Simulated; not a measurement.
## Single-point calculation, with input and output: Al$_{6}$Ru

Al$_{6}$Ru (Cmcm, 14 atoms in the cell), computed with DFT PBEsol, scalar-relativistic, plane waves, PAW, no spin polarisation.

The structure derives from a Materials Project entry. Figures and captions count atoms from 1; the log counts them from 0 in places.

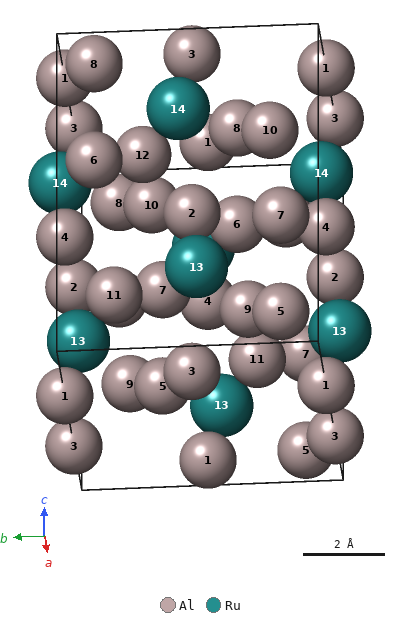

The structure (spheres-only view of the cell 2 times as large as that of the calculation, set on its symmetry axes, seen at an oblique angle; atoms are numbered from 1 in the order of the input). An atom can appear more than once, as a periodic image.

The input
```yaml
crystal:
  lattice:
    - [3.7297716873, -3.260128098, 0.0]
    - [3.7297716873, 3.260128098, 0.0]
    - [0.0, 0.0, 8.91300468]
  atoms:
    - { symbol: Al, position: [0.31901488, 0.31901488, 0.0] }
    - { symbol: Al, position: [0.68098512, 0.68098512, 0.5] }
    - { symbol: Al, position: [0.68098512, 0.68098512, 0.0] }
    - { symbol: Al, position: [0.31901488, 0.31901488, 0.5] }
    - { symbol: Al, position: [0.8571994, 0.1428006, 0.09841014] }
    - { symbol: Al, position: [0.1428006, 0.8571994, 0.59841014] }
    - { symbol: Al, position: [0.8571994, 0.1428006, 0.40158986] }
    - { symbol: Al, position: [0.1428006, 0.8571994, 0.90158986] }
    - { symbol: Al, position: [0.02104558, 0.617227, 0.25] }
    - { symbol: Al, position: [0.97895442, 0.382773, 0.75] }
    - { symbol: Al, position: [0.382773, 0.97895442, 0.25] }
    - { symbol: Al, position: [0.617227, 0.02104558, 0.75] }
    - { symbol: Ru, position: [0.53502658, 0.46497342, 0.25] }
    - { symbol: Ru, position: [0.46497342, 0.53502658, 0.75] }
basis:
  ecutwfc: 420
kpoints:
  mp_grid: { grid: [4, 4, 2] }
hamiltonian:
  xc: pbesol
scf:
  occupations: { method: gaussian, width: 0.1 }
output:
  forces: true
  stress: true
  eigenvalues: true
```

Run on 4 threads of Intel Xeon (Granite Rapids), 32 GiB of memory available, shared host.

Run as:
```bash
dft run input.yaml --threads 4 --pin off --max-ram 10240MiB --backend cpu --events-out ev --progress --plain --runs-dir out
```

Log
```
Engine: dft, x86_64-unknown-linux-gnu
Pseudopotentials: kind: paw
Pseudopotential: Al, paw, valence charge 3, recommended cutoff 420 eV (normal), Al.paw
Pseudopotential: Ru, paw, valence charge 16, recommended cutoff 420 eV (normal), Ru.paw
Functional definition: PBEsol
  exchange = pbesol_x
  correlation = pbesol_c
Crystal: 14 atoms, lattice volume = 216.756 Å³
Basis set: ecut = 420 eV, 4239 PW (Γ), exchange–correlation on 72×72×120 points (8 copies of the dense FFT grid, shifted against one another)
Bands: 48, of which v1, the nominal top of the filled ones, is band 34 counted from 1 (33 counted from 0)
Symmetry: 8 space group operations
Space group: Cmcm (ITA 63), of the structure as read, at distance tolerance 6.0e-5 Å
k-points: 14 of 32
Non-local potential: Al, projectors of the file, l = 0: 2, l = 1: 2, l = 2: 1
Non-local potential: Ru, projectors of the file, l = 0: 3, l = 1: 2, l = 2: 2, l = 3: 1
PAW form: soft (Blöchl's): semilocal exchange-correlation on the pseudo side does not see the compensation charge
PAW frozen core: Al, regenerated for the run's functional, and the local potential with it (the file was generated under x = pbe(κ = 0.804, μ = 0.2195149727645171), c = pbe(β = 0.06672455060314922))
PAW frozen core: Ru, regenerated for the run's functional, and the local potential with it (the file was generated under x = pbe(κ = 0.804, μ = 0.2195149727645171), c = pbe(β = 0.06672455060314922))
PAW one-centre angular grid: Al, 110 points (default); XC on 64 Gauss nodes
PAW one-centre angular grid: Ru, 590 points (default); XC on 64 Gauss nodes
Initial density: superposition of atomic densities (neutral atoms: chi_scale 0, normalization atom), corrected by the library's trained network
Initial wavefunctions: pseudopotential atomic-orbital guess
Functional: x = pbesol(κ = 0.804, μ = 0.12345679012345678), c = pbesol(β = 0.046)
SCF iter   1: F=—  HF=-17932.070461 eV  |F-HF|=—  |Δ(HF+E_count)|=         —  Δρ=7.14e-3  dr2=1.69e-1  ethr=1.77e-3  ⟨swp⟩=6.6  Hψ=2944  notcnv=0  defer=2
preconditioner: auto → Kerker (q_TF=auto, 2.249 Å⁻¹)  [metal: Δε(μ)=0.111 eV  Ē_g=6.606 eV  σ=0.100 eV  W_gap=0.44  n_scr=42 (ndim 8)  ℏωp=18.2 eV  f_vac=0.000  D(μ)=3.20/eV (n_scr^D=16)]
SCF iter   2: F=—  HF=-17932.050048 eV  |F-HF|=—  |Δ(HF+E_count)|=   2.04e-2  Δρ=3.14e-3  dr2=3.66e-2  ethr=2.48e-4  ⟨swp⟩=1.0  Hψ=784  notcnv=0  defer=2
SCF iter   3: F=—  HF=-17932.044432 eV  |F-HF|=—  |Δ(HF+E_count)|=   5.62e-3  Δρ=5.43e-4  dr2=1.01e-3  ethr=5.38e-5  ⟨swp⟩=2.0  Hψ=742  notcnv=0  defer=2
SCF iter   4: F=—  HF=-17932.044140 eV  |F-HF|=—  |Δ(HF+E_count)|=   2.92e-4  Δρ=1.62e-4  dr2=1.06e-4  ethr=1.49e-6  ⟨swp⟩=2.1  Hψ=923  notcnv=0  defer=2
SCF iter   5: F=—  HF=-17932.044124 eV  |F-HF|=—  |Δ(HF+E_count)|=   1.59e-5  Δρ=2.94e-5  dr2=2.09e-6  ethr=1.55e-7  ⟨swp⟩=2.4  Hψ=976  notcnv=0  defer=2
SCF iter   6: F=—  HF=-17932.043927 eV  |F-HF|=—  |Δ(HF+E_count)|=   1.96e-4  Δρ=4.57e-6  dr2=4.25e-8  ethr=1.47e-10  ⟨swp⟩=9.1  Hψ=3563  notcnv=0
SCF iter   7: F=-17932.043927 eV  HF=-17932.043927 eV  |F-HF|=4.26e-10  |Δ(HF+E_count)|=   1.08e-8  Δρ=6.49e-7  dr2=9.32e-10  ethr=6.26e-11  ⟨swp⟩=2.0  Hψ=1819  notcnv=0
SCF 1 converged in 7 iterations: F = -17932.043927 eV  dr2 = 9.32e-10
  greatest PAW one-centre occupation: 0.999 electrons in one spin orbital (limit 2), on the Ru atom at site 13 (counted from 0), in its partial waves of l = 0
```

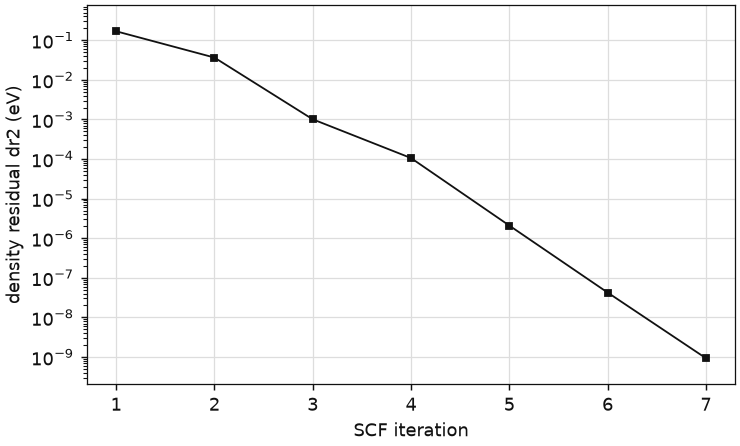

Convergence of the self-consistent field: density residual dr2 against the SCF iteration. The residual falls at every step.

```
SCF converged after 7 iterations
Free energy (F): -17932.043927 eV
Harris-Foulkes:  -17932.043927 eV  (|F-HF|=4.26e-10)
Internal energy: -17932.028319 eV  (E = F + TS)
E sigma→0 (E₀):  -17932.036123 eV
Entropy (-TS):   -0.015608 eV (-1.115 meV/atom)
Fermi energy:    10.152490 eV
--- Per-component energies (eV) ---
  E_band       = -327.346892
  E_kinetic    = 1320.054323
  E_local      = -5393.122530  (includes V_loc(G=0)·N_el)
  E_nonlocal   = 815.291959
  E_hartree    = 2128.876079
  E_xc         = -858.307095
  E_vxc        = -835.844686  (∫ρ·V_xc dr)
  E_paw        = -12258.251322  (= ΣΔE_a)
  E_vpaw       = -491.477091  (= ΣTr[D̂ρ^β])
  E_aug_tail   = -0.000412  (compensation charges beyond the density's cutoff)
  E_ewald      = -3687.305583
  E_core_change = 0.736260  (= ΣΔE_core)
  E_smearing   = -0.015608  (= −TS)
  E_closure    = -0.000000  (closes the sum)
  Σ components = -17932.043927   (vs F -17932.043927, Δ=0.00e0)
--- Forces (eV/Å), atoms counted from 1 ---
  atom   1  Al     0.05378630     0.00000000     0.00000000
  atom   2  Al    -0.05378630     0.00000000     0.00000000
  atom   3  Al    -0.05378630     0.00000000    -0.00000000
  atom   4  Al     0.05378630     0.00000000    -0.00000000
  atom   5  Al     0.00000000     0.00851186     0.06528955
  atom   6  Al    -0.00000000    -0.00851186     0.06528955
  atom   7  Al     0.00000000     0.00851186    -0.06528955
  atom   8  Al    -0.00000000    -0.00851186    -0.06528955
  atom   9  Al     0.07711993     0.02426077     0.00000000
  atom  10  Al    -0.07711993    -0.02426077    -0.00000000
  atom  11  Al    -0.07711993     0.02426077    -0.00000000
  atom  12  Al     0.07711993    -0.02426077     0.00000000
  atom  13  Ru     0.00000000    -0.03375875     0.00000000
  atom  14  Ru    -0.00000000     0.03375875    -0.00000000
  max |Σ_I F_I| component: 1.39e-17 eV/Å
--- Stress (GPa, compression-positive) ---
        0.697352       0.000000       0.000000
        0.000000       0.987878      -0.000000
        0.000000      -0.000000      -0.105495
  P = ⅓ Tr σ = 0.5266 GPa (5.266 kbar)
--- Band table (eV; the first three rows and the last of 14) ---
  k-point 0: bands = ["-62.2606", "-62.2606", "-32.3646", "-32.3643", "-32.3601", "-32.3600", "-32.3285", "-32.3267", "-0.8833", "0.9120", "1.0648", "4.2528", "4.3239", "4.9308", "5.3500", "5.4345", "5.5243", "5.5643", "6.0017", "6.3997", "6.4802", "6.5900", "6.6393", "6.6895", "7.0261", "7.1955", "7.2415", "7.4602", "7.5464", "8.2240", "8.3125", "8.8929", "9.2106", "9.4100", "10.1679", "11.0690", "11.2602", "11.5238", "11.6887", "11.6910", "12.0439", "12.7517", "12.9605", "13.0130", "13.0768", "13.4218", "13.7866", "14.1478"]
  k-point 1: bands = ["-62.2606", "-62.2606", "-32.3644", "-32.3644", "-32.3601", "-32.3601", "-32.3276", "-32.3276", "-0.4064", "-0.4064", "3.1329", "3.1329", "4.5739", "4.5739", "5.1627", "5.1627", "5.3298", "5.3298", "5.7122", "5.7122", "6.7486", "6.7486", "6.7673", "6.7673", "7.1770", "7.1770", "7.7019", "7.7019", "8.2209", "8.2209", "9.2772", "9.2772", "9.3506", "9.3506", "10.8982", "10.8982", "10.9668", "10.9668", "11.3935", "11.3935", "11.5886", "11.5886", "11.8584", "11.8584", "12.9925", "12.9925", "14.7865", "14.7865"]
  k-point 2: bands = ["-62.2606", "-62.2606", "-32.3648", "-32.3645", "-32.3602", "-32.3602", "-32.3285", "-32.3267", "-0.4914", "1.2522", "1.4561", "2.5157", "3.9600", "4.3343", "4.4900", "5.3560", "5.6778", "5.7534", "6.2503", "6.2851", "6.3203", "6.6089", "6.6325", "7.1479", "7.2838", "7.4210", "7.5275", "7.6874", "7.8464", "8.1463", "8.6159", "8.9871", "9.2144", "9.8953", "10.3461", "10.7544", "10.8493", "11.2800", "11.6615", "11.8608", "12.1701", "12.2370", "12.8397", "12.8608", "13.1052", "13.5598", "13.6646", "13.9675"]
  k-point 13: bands = ["-62.2606", "-62.2606", "-32.3652", "-32.3652", "-32.3606", "-32.3606", "-32.3276", "-32.3276", "2.0271", "2.0271", "2.1759", "2.1759", "2.9327", "2.9327", "3.2494", "3.2494", "5.1036", "5.1036", "5.3505", "5.3505", "5.8415", "5.8415", "6.4160", "6.4160", "7.2248", "7.2248", "8.2166", "8.2166", "8.4186", "8.4186", "8.7040", "8.7040", "9.3947", "9.3947", "12.8177", "12.8177", "13.0956", "13.0956", "13.4885", "13.4885", "13.5031", "13.5031", "13.9154", "13.9154", "13.9272", "13.9272", "14.0843", "14.0843"]
```

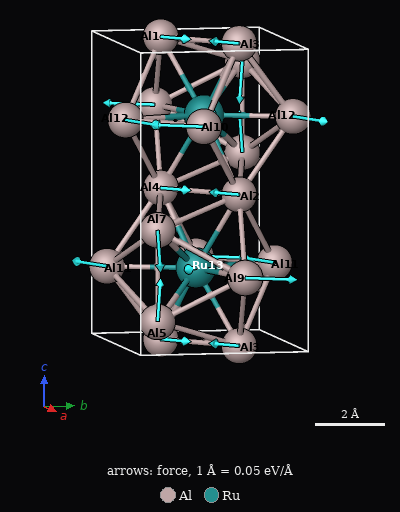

Forces on the atoms as teal arrows (ball-and-stick view of the cell of the calculation, seen slightly off an axis; atoms are numbered from 1 in the order of the input). The largest act on Al9, Al10, Al11, Al12 (0.08 eV/Å); Al5, Al6, Al7, Al8 (0.07 eV/Å); Al1, Al2, Al3, Al4 (0.05 eV/Å); Ru13, Ru14 (0.03 eV/Å). The geometry is not a stationary point of this energy.

Results in brief

```json
{"quantity": "outcome", "value": "converged"}
{"quantity": "space group (tolerance 0.01 Å)", "value": "Cmcm (63)"}
{"quantity": "electrons treated", "value": "68"}
{"quantity": "free energy", "value": "−17932.0439 eV"}
{"quantity": "Fermi energy", "value": "10.152 eV"}
{"quantity": "gap on the k-point mesh", "value": "none (metallic)"}
{"quantity": "pressure", "value": "0.53 GPa"}
{"quantity": "largest force (length of the vector)", "value": "0.081 eV/Å"}
{"quantity": "wall time", "value": "1.5 s (CPU time 5.3 s)"}
{"quantity": "peak memory", "value": "0.65 GiB"}
```
